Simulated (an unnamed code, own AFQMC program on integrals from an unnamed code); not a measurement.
**Al2H2 (singlet): AFQMC on the coupled-cluster ladder, cc-pVDZ**

How near does AFQMC come to the top of the ladder for Al2H2 (singlet)?

Method: cc-pVDZ, frozen cores; program: unnamed code, Gaussian basis, and an in-house AFQMC program on its integrals; all values are calculated.

To be run: PBE (unrestricted); r2SCAN (unrestricted); PBE0 (unrestricted); B3LYP (unrestricted); wB97M-V (unrestricted); B2PLYP (unrestricted); CCSD(T) on RHF; CCSDT(Q) on RHF; CCSD(T) on RHF; CCSD(T) on RHF; Phaseless AFQMC, CISD trial on RHF; Phaseless AFQMC, single-determinant trial on RHF; Free-projection AFQMC, CISD trial on RHF; Phaseless AFQMC, first-order trial on RHF; UHF; CCSD(T) on UHF; CCSDT(Q) on UHF; Phaseless AFQMC, CISD trial on UHF; Phaseless AFQMC, single-determinant trial on UHF; Free-projection AFQMC, CISD trial on UHF; Phaseless AFQMC, first-order trial on UHF.

1 further run of the same task is left out (it didn't finish).

### Step 1. What is computed

The geometry is a PBE0/def2-TZVP stationary point (not a proven minimum).

4 atoms, charge 0, spin multiplicity 1.

Atoms are counted from 1 here; the program's logs count them from 0.

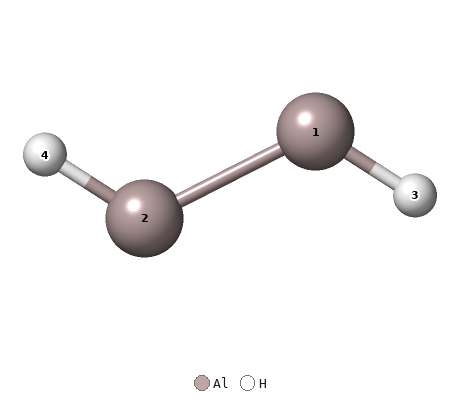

The structure; aluminium light grey, hydrogen white; atoms are numbered from 1 in the order of the file.

### Step 2. PBE (unrestricted)

in.yaml

```yaml
crystal:
  periodic: [false, false, false]
  atoms:
    - {symbol: Al, position_ang: [0.000000, -0.153504, 1.308389]}
    - {symbol: Al, position_ang: [0.000000, 0.153504, -1.308389]}
    - {symbol: H, position_ang: [0.000000, 1.143898, 2.282516]}
    - {symbol: H, position_ang: [0.000000, -1.143898, -2.282516]}
basis:
  gaussian: {orbitals: cc-pVDZ}
magnetization: {spin_polarized: true, initial_magnetization: 0}
hamiltonian: {xc: {name: PBE}}
output: {orbitals: {seedname: orbitals}}
```

On the command line:

```sh
> dft run in.yaml --threads 1 --pin off --events-out ev --progress --plain --max-ram 1843MiB
```

The log of the run, shortened:

```text
Functional definition: PBE
  name "PBE"
  cite "Perdew, Burke & Ernzerhof, Phys. Rev. Lett. 77, 3865 (1996) doi:10.1103/PhysRevLett.77.3865"
  parent pbe
[...]
448 factors; integrals over basis functions are off by at most 1.1e-3 eV
[...]
mean field -13216.41682929 eV, -485.6943600672 hartree, gradient 1.2e-6 eV, S^2 0.000000; 5 other end points of the search recorded, 0 dependent functions left out
reference -13216.41686680 eV, -485.6943614458 hartree; 14, 14 occupied and 32, 32 virtual orbitals, 448 factors
Total energy: -13216.41686680 eV, -485.6943614458 hartree
```

Wall time 3.2 s (1 thread of Arm Neoverse V1, shared host).

From the report: ⟨S²⟩ of the determinant 0.000 (pure singlet: 0.00).

### Step 3. r2SCAN (unrestricted)

Edit in.yaml of step 2 so:

```diff
@@ -10,3 +10,2 @@
 magnetization: {spin_polarized: true, initial_magnetization: 0}
-hamiltonian: {xc: {name: PBE}}
-output: {orbitals: {seedname: orbitals}}
+hamiltonian: {xc: {name: r2SCAN}}
```

The command is unchanged.

The log of the run, shortened:

```text
Functional definition: r2SCAN
  name "r2SCAN"
  cite "Furness, Kaplan, Ning, Perdew & Sun, J. Phys. Chem. Lett. 11, 8208 (2020) doi:10.1021/acs.jpclett.0c02405"
  cite "Furness, Kaplan, Ning, Perdew & Sun, J. Phys. Chem. Lett. 11, 9248 (2020) doi:10.1021/acs.jpclett.0c03077"
  parent r2scan
[...]
448 factors; integrals over basis functions are off by at most 1.1e-3 eV
[...]
mean field -13222.26986757 eV, -485.9094552567 hartree, gradient 8.5e-7 eV, S^2 0.368138; 10 other end points of the search recorded, 0 dependent functions left out
reference -13222.26988327 eV, -485.9094558338 hartree; 14, 14 occupied and 32, 32 virtual orbitals, 448 factors
Total energy: -13222.26988327 eV, -485.9094558338 hartree
```

Run time: 15 s. Hardware: 1 thread of Arm Neoverse V1, shared host.

From the report: ⟨S²⟩ of the determinant 0.368 (pure singlet: 0.00).

### Step 4. PBE0 (unrestricted)

Edit in.yaml of step 3 so:

```diff
@@ -10,2 +10,3 @@
 magnetization: {spin_polarized: true, initial_magnetization: 0}
-hamiltonian: {xc: {name: r2SCAN}}
+hamiltonian: {xc: {name: PBE0}}
+output: {orbitals: {seedname: orbitals}}
```

Launched as before.

The log of the run, shortened:

```text
Functional definition: PBE0
  name "PBE0"
  cite "Adamo & Barone, J. Chem. Phys. 110, 6158 (1999) doi:10.1063/1.478522"
  cite "Perdew, Burke & Ernzerhof, Phys. Rev. Lett. 77, 3865 (1996) doi:10.1103/PhysRevLett.77.3865"
  parent pbe
[...]
448 factors; integrals over basis functions are off by at most 1.1e-3 eV
[...]
mean field -13217.66403719 eV, -485.7401941121 hartree, gradient 8.7e-6 eV, S^2 0.115825; 8 other end points of the search recorded, 0 dependent functions left out
reference -13217.66406585 eV, -485.7401951655 hartree; 14, 14 occupied and 32, 32 virtual orbitals, 448 factors
Total energy: -13217.66406585 eV, -485.7401951655 hartree
```

Run time: 7.5 s. Hardware: 1 thread of Arm Neoverse V1, shared host.

From the report: ⟨S²⟩ of the determinant 0.116 (pure singlet: 0.00).

### Step 5. B3LYP (unrestricted)

Edit in.yaml of step 4 so:

```diff
@@ -10,3 +10,2 @@
 magnetization: {spin_polarized: true, initial_magnetization: 0}
-hamiltonian: {xc: {name: PBE0}}
-output: {orbitals: {seedname: orbitals}}
+hamiltonian: {xc: {name: B3LYP}}
```

The command is unchanged.

The log of the run, shortened:

```text
Functional definition: B3LYP
  name "B3LYP"
  cite "Stephens, Devlin, Chabalowski & Frisch, J. Phys. Chem. 98, 11623 (1994) doi:10.1021/j100096a001"
  cite "Becke, Phys. Rev. A 38, 3098 (1988) doi:10.1103/PhysRevA.38.3098"
  cite "Lee, Yang & Parr, Phys. Rev. B 37, 785 (1988) doi:10.1103/PhysRevB.37.785"
  cite "Vosko, Wilk & Nusair, Can. J. Phys. 58, 1200 (1980) doi:10.1139/p80-159"
[...]
448 factors; integrals over basis functions are off by at most 1.1e-3 eV
[...]
mean field -13225.24201474 eV, -486.0186796505 hartree, gradient 4.1e-6 eV, S^2 0.000000; 2 other end points of the search recorded, 0 dependent functions left out
reference -13225.24224475 eV, -486.0186881033 hartree; 14, 14 occupied and 32, 32 virtual orbitals, 448 factors
Total energy: -13225.24224475 eV, -486.0186881033 hartree
```

Wall time 2.4 s (1 thread of Arm Neoverse V1, shared host).

From the report: ⟨S²⟩ of the determinant 0.000 (pure singlet: 0.00).

### Step 6. wB97M-V (unrestricted)

Edit in.yaml of step 5 so:

```diff
@@ -10,2 +10,3 @@
 magnetization: {spin_polarized: true, initial_magnetization: 0}
-hamiltonian: {xc: {name: B3LYP}}
+hamiltonian: {xc: {name: wB97M-V}}
+output: {orbitals: {seedname: orbitals}}
```

Launched as before.

The log of the run, shortened:

```text
Functional definition: wB97M-V
  name "wB97M-V"
  cite "Mardirossian & Head-Gordon, J. Chem. Phys. 144, 214110 (2016) doi:10.1063/1.4952647"
  cite "Becke, J. Chem. Phys. 107, 8554 (1997) doi:10.1063/1.475007"
  cite "Vydrov & Van Voorhis, J. Chem. Phys. 133, 244103 (2010) doi:10.1063/1.3521275"
  # Of w^i u^j: cxij and so on, Table III.
[...]
  gx(w, u) = 1 - cx + cx01*u + cx10*w
[...]
448 factors; integrals over basis functions are off by at most 1.1e-3 eV
171 factors; integrals over basis functions are off by at most 1.4e-5 eV
[...]
mean field -13222.83122927 eV, -485.9300849189 hartree, gradient 3.5e-6 eV, S^2 0.000000; 2 other end points of the search recorded, 0 dependent functions left out
reference -13222.83127446 eV, -485.9300865793 hartree; 14, 14 occupied and 32, 32 virtual orbitals, 448 factors
Total energy: -13222.83127446 eV, -485.9300865793 hartree
```

Run time: 10 s. Hardware: 1 thread of Arm Neoverse V1, shared host.

From the report: ⟨S²⟩ of the determinant 0.000 (pure singlet: 0.00).

### Step 7. B2PLYP (unrestricted)

Edit in.yaml of step 6 so:

```diff
@@ -10,3 +10,3 @@
 magnetization: {spin_polarized: true, initial_magnetization: 0}
-hamiltonian: {xc: {name: wB97M-V}}
-output: {orbitals: {seedname: orbitals}}
+hamiltonian: {xc: {name: B2PLYP}}
+correlation: {electrons: outside_noble_gas}
```

Same command.

The log of the run, shortened:

```text
Functional definition: B2PLYP
  name "B2PLYP"
  cite "Grimme, J. Chem. Phys. 124, 034108 (2006) doi:10.1063/1.2148954"
  cite "Becke, Phys. Rev. A 38, 3098 (1988) doi:10.1103/PhysRevA.38.3098"
  cite "Lee, Yang & Parr, Phys. Rev. B 37, 785 (1988) doi:10.1103/PhysRevB.37.785"
[...]
448 factors; integrals over basis functions are off by at most 1.1e-3 eV
[...]
mean field -13216.23351124 eV, -485.6876232531 hartree, gradient 7.5e-6 eV, S^2 0.319694; 10 other end points of the search recorded, 0 dependent functions left out
10 core orbitals not correlated: weight in the atoms' cores, before any rotation towards them, 1.000 or more for the frozen orbitals, at most 0.000 for the correlated occupied ones
reference -13216.23365685 eV, -485.6876286042 hartree; 4, 4 occupied and 32, 32 virtual orbitals, 448 factors
second order -3.79900458 eV of doubles, -0.00000000 eV of singles
Total energy: -13217.25938808 eV, -485.7253235319 hartree
```

Run time: 7 s. Hardware: 1 thread of Arm Neoverse V1, shared host.

From the report: ⟨S²⟩ of the determinant 0.320 (pure singlet: 0.00).

### Step 8. CCSD(T) on RHF

Edit in.yaml of step 7 so:

```diff
@@ -9,4 +9,3 @@
   gaussian: {orbitals: cc-pVDZ}
-magnetization: {spin_polarized: true, initial_magnetization: 0}
-hamiltonian: {xc: {name: B2PLYP}}
-correlation: {electrons: outside_noble_gas}
+magnetization: {spin_polarized: false}
+correlation: {method: ccsd_t, electrons: outside_noble_gas, hamiltonian_folder: ham}
```

The command is unchanged.

The log of the run, shortened:

```text
Functional definition: HF
  name "HF"
  cite "Fock, Z. Phys. 61, 126 (1930) doi:10.1007/BF01340294"
  parent pbe
[...]
448 factors; integrals over basis functions are off by at most 1.1e-3 eV
[...]
mean field -13195.23288684 eV, -484.9158645413 hartree, gradient 2.9e-6 eV, S^2 0.000000; 1 other end points of the search recorded, 0 dependent functions left out; unrestricted orbitals would lower it
[...]
reference -13195.23288684 eV, -484.9158645413 hartree; 4, 4 occupied and 32, 32 virtual orbitals, 448 factors
second order -3.17582029 eV of doubles, -0.00000000 eV of singles
cycle   1  -4.24327686 eV  change    4.2e-4 eV  update   1.1e-3
[...]
cycle   7  -4.24300595 eV  change   -6.3e-6 eV  update   3.3e-6
perturbative correction -0.14942322 eV, -0.0054912021 hartree
Total energy: -13199.62531602 eV, -485.0772833362 hartree
```

Run time: 0.69 s. Hardware: 1 thread of Arm Neoverse V1, shared host.

From the report: correlation -4.3924 eV; T1 0.024; largest double amplitude 0.21.

This run also writes the integrals to the folder ham.

### Step 9. CCSDT(Q) on RHF

Edit in.yaml of step 8 so:

```diff
@@ -10,2 +10,2 @@
 magnetization: {spin_polarized: false}
-correlation: {method: ccsd_t, electrons: outside_noble_gas, hamiltonian_folder: ham}
+correlation: {method: ccsdt_q, electrons: outside_noble_gas}
```

Same command.

The log of the run, shortened:

```text
Functional definition: HF
  name "HF"
  cite "Fock, Z. Phys. 61, 126 (1930) doi:10.1007/BF01340294"
  parent pbe
[...]
863 factors; integrals over basis functions are off by at most 1.4e-7 eV
[...]
mean field -13195.23291455 eV, -484.9158655597 hartree, gradient 2.9e-6 eV, S^2 0.000000; 1 other end points of the search recorded, 0 dependent functions left out; unrestricted orbitals would lower it
[...]
reference -13195.23291455 eV, -484.9158655597 hartree; 4, 4 occupied and 32, 32 virtual orbitals, 863 factors
second order -3.17588316 eV of doubles, -0.00000000 eV of singles
cycle   1  -3.87183452 eV  change   -7.0e-1 eV  update   1.0e-1
[...]
cycle  19  -4.43232156 eV  change   -4.5e-7 eV  update   2.9e-7
perturbative correction -0.01062912 eV, -0.0003906129 hartree
Total energy: -13199.67586523 eV, -485.0791409857 hartree
```

It took 3.1 s on 1 thread of Arm Neoverse V1, shared host.

From the report: correlation -4.4430 eV; T1 0.026; largest double amplitude 0.25.

### Step 10. CCSD(T) on RHF

Edit in.yaml of step 9 so:

```diff
@@ -8,4 +8,4 @@
 basis:
-  gaussian: {orbitals: cc-pVDZ}
+  gaussian: {orbitals: def2-TZVPP}
 magnetization: {spin_polarized: false}
-correlation: {method: ccsdt_q, electrons: outside_noble_gas}
+correlation: {method: ccsd_t, electrons: outside_noble_gas}
```

The command is unchanged.

The log of the run, shortened:

```text
Functional definition: HF
  name "HF"
  cite "Fock, Z. Phys. 61, 126 (1930) doi:10.1007/BF01340294"
  parent pbe
[...]
670 factors; integrals over basis functions are off by at most 7.1e-4 eV
[...]
mean field -13195.46224352 eV, -484.9242932439 hartree, gradient 3.5e-6 eV, S^2 0.000000; 1 other end points of the search recorded, 0 dependent functions left out; unrestricted orbitals would lower it
[...]
reference -13195.46224352 eV, -484.9242932439 hartree; 4, 4 occupied and 98, 98 virtual orbitals, 670 factors
second order -3.80726827 eV of doubles, -0.00000000 eV of singles
cycle   1  -4.78662487 eV  change   -2.4e-1 eV  update   2.8e-2
[...]
cycle  10  -4.80496135 eV  change    4.7e-6 eV  update   5.3e-6
perturbative correction -0.20005444 eV, -0.0073518652 hartree
Total energy: -13200.46725931 eV, -485.1082241817 hartree
```

Run time: 3.5 s. Hardware: 1 thread of Arm Neoverse V1, shared host; peak memory 0.31 GiB.

From the report: correlation -5.0050 eV; T1 0.024; largest double amplitude 0.20.

### Step 11. CCSD(T) on RHF

Edit in.yaml of step 10 so:

```diff
@@ -8,3 +8,3 @@
 basis:
-  gaussian: {orbitals: def2-TZVPP}
+  gaussian: {orbitals: "def2-QZVPP.json"}
 magnetization: {spin_polarized: false}
```

Launched as before.

The log of the run, shortened:

```text
Functional definition: HF
  name "HF"
  cite "Fock, Z. Phys. 61, 126 (1930) doi:10.1007/BF01340294"
  parent pbe
[...]
1164 factors; integrals over basis functions are off by at most 8.9e-4 eV
[...]
mean field -13195.82209825 eV, -484.9375176614 hartree, gradient 8.7e-6 eV, S^2 0.000000; 1 other end points of the search recorded, 0 dependent functions left out; unrestricted orbitals would lower it
[...]
reference -13195.82209825 eV, -484.9375176614 hartree; 4, 4 occupied and 186, 186 virtual orbitals, 1164 factors
second order -4.07013247 eV of doubles, -0.00000000 eV of singles
cycle   1  -4.94197223 eV  change   -3.0e-1 eV  update   3.5e-2
[...]
cycle  10  -4.97627083 eV  change    3.5e-6 eV  update   5.7e-6
perturbative correction -0.22060016 eV, -0.0081069063 hartree
Total energy: -13201.01896924 eV, -485.1284991476 hartree
```

Run time: 24 s. Hardware: 1 thread of Arm Neoverse V1, shared host; peak memory 1.5 GiB.

From the report: correlation -5.1969 eV; T1 0.025; largest double amplitude 0.19.

(Continued in part 2 of 3.)
